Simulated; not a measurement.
## Elastic-constant calculation of Ti (part 1 of 2)

- system: Ti (1 atom in the cell)
- method: DFT LDA, scalar-relativistic, plane waves, PAW, no spin polarisation

The structure derives from an entry of the Crystallography Open Database. It belongs to a series of runs on one base structure; here: elastic constants, atoms relaxed. Figures and captions count atoms from 1; the log counts them from 0 in places.

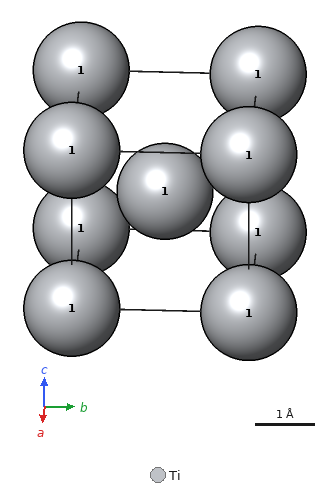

Fig. 1: The input geometry (spheres-only view of the cell 2 times as large as that of the calculation, set on its symmetry axes, seen at an oblique angle; atoms are numbered from 1 in the order of the input).

### Input
```yaml
crystal:
  lattice:
    - [-1.5101848954, 1.5101848954, 1.5101848954]
    - [1.5101848954, -1.5101848954, 1.5101848954]
    - [1.5101848954, 1.5101848954, -1.5101848954]
  atoms:
    - { symbol: Ti, position: [0.0, 0.0, 0.0] }
basis:
  ecutwfc: 420
kpoints:
  mp_grid: { grid: [20, 20, 20] }
hamiltonian:
  xc: lda
scf:
  occupations: { method: fermi_dirac, width: 0.15 }
output:
  forces: true
  stress: true
  eigenvalues: true
elastic:
  mode: relaxed_ion
  amplitude: 0.005
```

Launch command:
```bash
dft run input.yaml --threads 1 --pin off --max-ram 3072MiB --backend cpu --events-out ev --progress --plain --runs-dir out
```

### Output
```
band count auto-derived: 11 (N_el = 12.0; filled up to band 6; 10 by the electrons, moments and atoms)
Engine: dft, x86_64-unknown-linux-gnu
Pseudopotentials: kind: paw
Pseudopotential: Ti, paw, valence charge 12, recommended cutoff 420 eV (normal), Ti.paw
Functional definition: SPW92
  exchange = slater_x
  correlation = pw_c
Crystal: 1 atoms, lattice volume = 13.777 Å³
Basis set: ecut = 420 eV, 249 PW (Γ)
Bands: 11, of which v1, the nominal top of the filled ones, is band 6 counted from 1 (5 counted from 0)
Symmetry: 48 space group operations
Space group: Im-3m (ITA 229), of the structure as read, at distance tolerance 2.4e-5 Å
k-points: 256 of 8000
Non-local potential: Ti, projectors of the file, l = 0: 3, l = 1: 2, l = 2: 3, l = 3: 1
PAW form: soft (Blöchl's): semilocal exchange-correlation on the pseudo side does not see the compensation charge
PAW frozen core: Ti, regenerated for the run's functional, and the local potential with it (the file was generated under x = pbe(κ = 0.804, μ = 0.2195149727645171), c = pbe(β = 0.06672455060314922))
PAW one-centre angular grid: Ti, 590 points (default); XC on 64 Gauss nodes
Initial density: superposition of atomic densities (neutral atoms: chi_scale 0, normalization atom), corrected by the library's trained network
Initial wavefunctions: pseudopotential atomic-orbital guess
Functional: x = slater, c = lda
SCF iter   1: F=—  HF=-2450.151390 eV  |F-HF|=—  |Δ(HF+E_count)|=         —  Δρ=5.42e-3  dr2=1.43e-3  ethr=1.77e-3  ⟨swp⟩=4.6  Hψ=14507  notcnv=0
preconditioner: auto → none  [metal: Δε(μ)=0.013 eV  Ē_g=7.211 eV  σ=0.150 eV  W_gap=0.02  n_scr=0 (ndim 8)  ℏωp=20.0 eV  f_vac=0.000  D(μ)=1.65/eV (n_scr^D=18)]
SCF iter   2: F=—  HF=-2450.150953 eV  |F-HF|=—  |Δ(HF+E_count)|=   4.36e-4  Δρ=2.16e-3  dr2=2.60e-4  ethr=1.19e-5  ⟨swp⟩=1.8  Hψ=5893  notcnv=0
SCF iter   3: F=—  HF=-2450.150947 eV  |F-HF|=—  |Δ(HF+E_count)|=   6.56e-6  Δρ=8.50e-4  dr2=4.25e-5  ethr=2.17e-6  ⟨swp⟩=1.8  Hψ=3089  notcnv=0
SCF iter   4: F=—  HF=-2450.150935 eV  |F-HF|=—  |Δ(HF+E_count)|=   1.20e-5  Δρ=4.98e-5  dr2=9.40e-8  ethr=3.54e-7  ⟨swp⟩=2.7  Hψ=4414  notcnv=0
SCF iter   5: F=—  HF=-2450.150936 eV  |F-HF|=—  |Δ(HF+E_count)|=   1.28e-6  Δρ=4.89e-6  dr2=1.12e-9  ethr=7.83e-10  ⟨swp⟩=1.9  Hψ=3254  notcnv=0
SCF iter   6: F=—  HF=-2450.150936 eV  |F-HF|=—  |Δ(HF+E_count)|=  5.91e-10  Δρ=3.80e-7  dr2=4.53e-12  ethr=9.31e-12  ⟨swp⟩=2.2  Hψ=4303  notcnv=0
SCF iter   7: F=-2450.150936 eV  HF=-2450.150936 eV  |F-HF|=4.55e-13  |Δ(HF+E_count)|=  9.09e-13  Δρ=1.79e-8  dr2=1.66e-14  ethr=1.00e-12  ⟨swp⟩=4.0  Hψ=8578  notcnv=0
SCF 1 converged in 7 iterations: F = -2450.150936 eV  dr2 = 1.66e-14
  greatest PAW one-centre occupation: 0.999 electrons in one spin orbital (limit 2), on the Ti atom at site 0 (counted from 0), in its partial waves of l = 0
Crystal: 1 atoms, lattice volume = 13.639 Å³
Symmetry: 16 space group operations
k-points: 641 of 8000
Initial density: handed on by an earlier stage of this run
Initial wavefunctions: those handed on with the density
iter 1 solved again at ethr=1.01e-7 eV; its pass at ethr=3.10e-3 eV (dr2=1.21e-5 eV) is discarded
SCF iter   1: F=—  HF=-2450.131233 eV  |F-HF|=—  |Δ(HF+E_count)|=         —  Δρ=5.49e-4  dr2=1.11e-5  ethr=1.01e-7  ⟨swp⟩=2.0  Hψ=48138  notcnv=0
preconditioner: auto → none  [metal: Δε(μ)=0.009 eV  Ē_g=7.270 eV  σ=0.150 eV  W_gap=0.01  n_scr=0 (ndim 8)  ℏωp=20.1 eV  f_vac=0.000  D(μ)=1.62/eV (n_scr^D=18)]
SCF iter   2: F=—  HF=-2450.131242 eV  |F-HF|=—  |Δ(HF+E_count)|=   9.34e-6  Δρ=2.69e-4  dr2=2.76e-6  ethr=9.25e-8  ⟨swp⟩=1.3  Hψ=7357  notcnv=0
SCF iter   3: F=—  HF=-2450.131246 eV  |F-HF|=—  |Δ(HF+E_count)|=   4.49e-6  Δρ=7.47e-5  dr2=6.13e-7  ethr=2.30e-8  ⟨swp⟩=2.9  Hψ=11184  notcnv=0
SCF iter   4: F=—  HF=-2450.131245 eV  |F-HF|=—  |Δ(HF+E_count)|=   1.24e-6  Δρ=8.22e-6  dr2=7.28e-9  ethr=5.11e-9  ⟨swp⟩=2.2  Hψ=10360  notcnv=0
SCF iter   5: F=—  HF=-2450.131245 eV  |F-HF|=—  |Δ(HF+E_count)|=   1.31e-9  Δρ=8.08e-7  dr2=4.39e-11  ethr=6.07e-11  ⟨swp⟩=1.9  Hψ=7927  notcnv=0
SCF iter   6: F=—  HF=-2450.131245 eV  |F-HF|=—  |Δ(HF+E_count)|=  1.73e-11  Δρ=8.48e-8  dr2=2.73e-13  ethr=3.66e-13 (applied; sched 1.00e-12)  ⟨swp⟩=2.3  Hψ=10356  notcnv=0
SCF iter   7: F=-2450.131245 eV  HF=-2450.131245 eV  |F-HF|=4.55e-13  |Δ(HF+E_count)|=  4.55e-13  Δρ=5.04e-9  dr2=1.69e-15  ethr=1.00e-12  ⟨swp⟩=3.1  Hψ=17811  notcnv=0
SCF 2 converged in 7 iterations: F = -2450.131245 eV  dr2 = 1.69e-15
Crystal: 1 atoms, lattice volume = 13.915 Å³
iter 1 solved again at ethr=7.77e-10 eV; its pass at ethr=3.10e-3 eV (dr2=9.33e-8 eV) is discarded
SCF iter   1: F=—  HF=-2450.169099 eV  |F-HF|=—  |Δ(HF+E_count)|=         —  Δρ=1.66e-4  dr2=9.26e-8  ethr=7.77e-10  ⟨swp⟩=2.0  Hψ=45492  notcnv=0
preconditioner: auto → none  [metal: Δε(μ)=0.003 eV  Ē_g=7.134 eV  σ=0.150 eV  W_gap=0.00  n_scr=0 (ndim 8)  ℏωp=19.9 eV  f_vac=0.000  D(μ)=1.68/eV (n_scr^D=18)]
SCF iter   2: F=—  HF=-2450.169100 eV  |F-HF|=—  |Δ(HF+E_count)|=   1.48e-6  Δρ=8.28e-5  dr2=2.24e-8  ethr=7.72e-10  ⟨swp⟩=1.0  Hψ=7046  notcnv=0
SCF iter   3: F=—  HF=-2450.169100 eV  |F-HF|=—  |Δ(HF+E_count)|=   4.94e-7  Δρ=1.50e-6  dr2=1.83e-10  ethr=1.87e-10  ⟨swp⟩=1.0  Hψ=7046  notcnv=0
SCF iter   4: F=—  HF=-2450.169100 eV  |F-HF|=—  |Δ(HF+E_count)|=  4.96e-11  Δρ=4.72e-7  dr2=1.65e-11  ethr=1.52e-12  ⟨swp⟩=2.1  Hψ=11021  notcnv=0
SCF iter   5: F=—  HF=-2450.169100 eV  |F-HF|=—  |Δ(HF+E_count)|=  1.82e-12  Δρ=8.79e-8  dr2=6.74e-13  ethr=1.38e-13 (applied; sched 1.00e-12)  ⟨swp⟩=2.6  Hψ=9645  notcnv=0  defer=1
SCF iter   6: F=-2450.169100 eV  HF=-2450.169100 eV  |F-HF|=9.09e-13  |Δ(HF+E_count)|=  9.09e-13  Δρ=8.84e-9  dr2=7.12e-15  ethr=1.00e-12  ⟨swp⟩=3.9  Hψ=18888  notcnv=0
SCF 3 converged in 6 iterations: F = -2450.169100 eV  dr2 = 7.12e-15
Crystal: 1 atoms, lattice volume = 13.846 Å³
SCF iter   1: F=—  HF=-2450.160206 eV  |F-HF|=—  |Δ(HF+E_count)|=         —  Δρ=9.30e-5  dr2=2.47e-8  ethr=1.00e-12  ⟨swp⟩=8.5  Hψ=52685  notcnv=0
preconditioner: auto → none  [metal: Δε(μ)=0.003 eV  Ē_g=7.168 eV  σ=0.150 eV  W_gap=0.01  n_scr=0 (ndim 8)  ℏωp=20.0 eV  f_vac=0.000  D(μ)=1.66/eV (n_scr^D=18)]
SCF iter   2: F=—  HF=-2450.160206 eV  |F-HF|=—  |Δ(HF+E_count)|=   4.44e-7  Δρ=4.65e-5  dr2=6.18e-9  ethr=1.00e-12  ⟨swp⟩=1.0  Hψ=12184  notcnv=0
SCF iter   3: F=—  HF=-2450.160206 eV  |F-HF|=—  |Δ(HF+E_count)|=   1.48e-7  Δρ=4.78e-8  dr2=2.84e-13  ethr=1.00e-12  ⟨swp⟩=1.0  Hψ=7046  notcnv=0
SCF iter   4: F=-2450.160206 eV  HF=-2450.160206 eV  |F-HF|=4.55e-13  |Δ(HF+E_count)|=  4.55e-13  Δρ=2.22e-8  dr2=4.87e-14  ethr=1.00e-12  ⟨swp⟩=3.9  Hψ=19410  notcnv=0
SCF 4 converged in 4 iterations: F = -2450.160206 eV  dr2 = 4.87e-14
Crystal: 1 atoms, lattice volume = 13.708 Å³
SCF iter   1: F=—  HF=-2450.141286 eV  |F-HF|=—  |Δ(HF+E_count)|=         —  Δρ=1.63e-5  dr2=7.57e-10  ethr=1.00e-12  ⟨swp⟩=8.8  Hψ=53382  notcnv=0
preconditioner: auto → none  [metal: Δε(μ)=0.008 eV  Ē_g=7.236 eV  σ=0.150 eV  W_gap=0.01  n_scr=0 (ndim 8)  ℏωp=20.1 eV  f_vac=0.000  D(μ)=1.64/eV (n_scr^D=18)]
SCF iter   2: F=—  HF=-2450.141286 eV  |F-HF|=—  |Δ(HF+E_count)|=   1.32e-8  Δρ=8.14e-6  dr2=1.90e-10  ethr=1.00e-12  ⟨swp⟩=1.0  Hψ=12179  notcnv=0
SCF iter   3: F=—  HF=-2450.141286 eV  |F-HF|=—  |Δ(HF+E_count)|=   4.40e-9  Δρ=1.03e-7  dr2=1.23e-12  ethr=1.00e-12  ⟨swp⟩=1.0  Hψ=7044  notcnv=0
SCF iter   4: F=-2450.141286 eV  HF=-2450.141286 eV  |F-HF|=0.00e0  |Δ(HF+E_count)|=  9.09e-13  Δρ=8.95e-9  dr2=4.46e-15  ethr=1.00e-12  ⟨swp⟩=3.9  Hψ=20311  notcnv=0
SCF 5 converged in 4 iterations: F = -2450.141286 eV  dr2 = 4.46e-15
Symmetry: 8 space group operations
k-points: 1166 of 8000
iter 1 solved again at ethr=2.69e-7 eV; its pass at ethr=3.10e-3 eV (dr2=3.23e-5 eV) is discarded
SCF iter   1: F=—  HF=-2450.150786 eV  |F-HF|=—  |Δ(HF+E_count)|=         —  Δρ=6.99e-4  dr2=4.78e-5  ethr=2.69e-7  ⟨swp⟩=2.0  Hψ=87446  notcnv=0
preconditioner: auto → none  [metal: Δε(μ)=0.001 eV  Ē_g=7.202 eV  σ=0.150 eV  W_gap=0.00  n_scr=0 (ndim 8)  ℏωp=20.0 eV  f_vac=0.000  D(μ)=1.65/eV (n_scr^D=18)]
SCF iter   2: F=—  HF=-2450.150770 eV  |F-HF|=—  |Δ(HF+E_count)|=   1.59e-5  Δρ=1.78e-4  dr2=2.20e-6  ethr=2.69e-7  ⟨swp⟩=2.0  Hψ=18601  notcnv=0
SCF iter   3: F=—  HF=-2450.150769 eV  |F-HF|=—  |Δ(HF+E_count)|=   1.14e-6  Δρ=4.59e-5  dr2=4.51e-8  ethr=1.84e-8  ⟨swp⟩=1.4  Hψ=13827  notcnv=0
SCF iter   4: F=—  HF=-2450.150769 eV  |F-HF|=—  |Δ(HF+E_count)|=   2.87e-7  Δρ=8.37e-6  dr2=6.92e-9  ethr=3.76e-10  ⟨swp⟩=2.6  Hψ=18998  notcnv=0
SCF iter   5: F=—  HF=-2450.150769 eV  |F-HF|=—  |Δ(HF+E_count)|=   2.31e-9  Δρ=1.75e-6  dr2=1.31e-10  ethr=5.77e-11  ⟨swp⟩=2.3  Hψ=18893  notcnv=0
SCF iter   6: F=—  HF=-2450.150769 eV  |F-HF|=—  |Δ(HF+E_count)|=  9.32e-11  Δρ=1.35e-7  dr2=7.30e-13  ethr=1.09e-12  ⟨swp⟩=1.3  Hψ=14611  notcnv=0
SCF iter   7: F=-2450.150769 eV  HF=-2450.150769 eV  |F-HF|=0.00e0  |Δ(HF+E_count)|=  9.09e-13  Δρ=5.59e-9  dr2=1.04e-15  ethr=1.00e-12  ⟨swp⟩=3.6  Hψ=34079  notcnv=0
SCF 6 converged in 7 iterations: F = -2450.150769 eV  dr2 = 1.04e-15
iter 1 solved again at ethr=1.28e-9 eV; its pass at ethr=3.10e-3 eV (dr2=1.53e-7 eV) is discarded
SCF iter   1: F=—  HF=-2450.150767 eV  |F-HF|=—  |Δ(HF+E_count)|=         —  Δρ=1.41e-4  dr2=1.54e-7  ethr=1.28e-9  ⟨swp⟩=2.2  Hψ=81950  notcnv=0
preconditioner: auto → none  [metal: Δε(μ)=0.001 eV  Ē_g=7.203 eV  σ=0.150 eV  W_gap=0.00  n_scr=0 (ndim 8)  ℏωp=20.0 eV  f_vac=0.000  D(μ)=1.65/eV (n_scr^D=18)]
SCF iter   2: F=—  HF=-2450.150768 eV  |F-HF|=—  |Δ(HF+E_count)|=   9.27e-7  Δρ=7.00e-5  dr2=2.53e-8  ethr=1.28e-9  ⟨swp⟩=1.8  Hψ=14230  notcnv=0
SCF iter   3: F=—  HF=-2450.150769 eV  |F-HF|=—  |Δ(HF+E_count)|=   2.97e-7  Δρ=1.74e-5  dr2=4.46e-9  ethr=2.11e-10  ⟨swp⟩=2.7  Hψ=20106  notcnv=0
SCF iter   4: F=—  HF=-2450.150769 eV  |F-HF|=—  |Δ(HF+E_count)|=   1.67e-8  Δρ=1.48e-6  dr2=1.62e-11  ethr=3.72e-11  ⟨swp⟩=2.6  Hψ=18369  notcnv=0
SCF iter   5: F=—  HF=-2450.150769 eV  |F-HF|=—  |Δ(HF+E_count)|=  1.35e-10  Δρ=9.35e-8  dr2=1.06e-13  ethr=1.35e-13 (applied; sched 1.00e-12)  ⟨swp⟩=1.5  Hψ=15998  notcnv=0  defer=4
SCF iter   6: F=-2450.150769 eV  HF=-2450.150769 eV  |F-HF|=9.09e-13  |Δ(HF+E_count)|=  1.36e-12  Δρ=5.26e-9  dr2=1.53e-15  ethr=1.00e-12  ⟨swp⟩=3.2  Hψ=32827  notcnv=0
SCF 7 converged in 6 iterations: F = -2450.150769 eV  dr2 = 1.53e-15
```

The LDA elastic-constant run behind this took 25 s on one thread of AMD EPYC 9R45 (Zen 5), with a peak memory of 0.56 GiB. The host was shared, and the program was a development build.
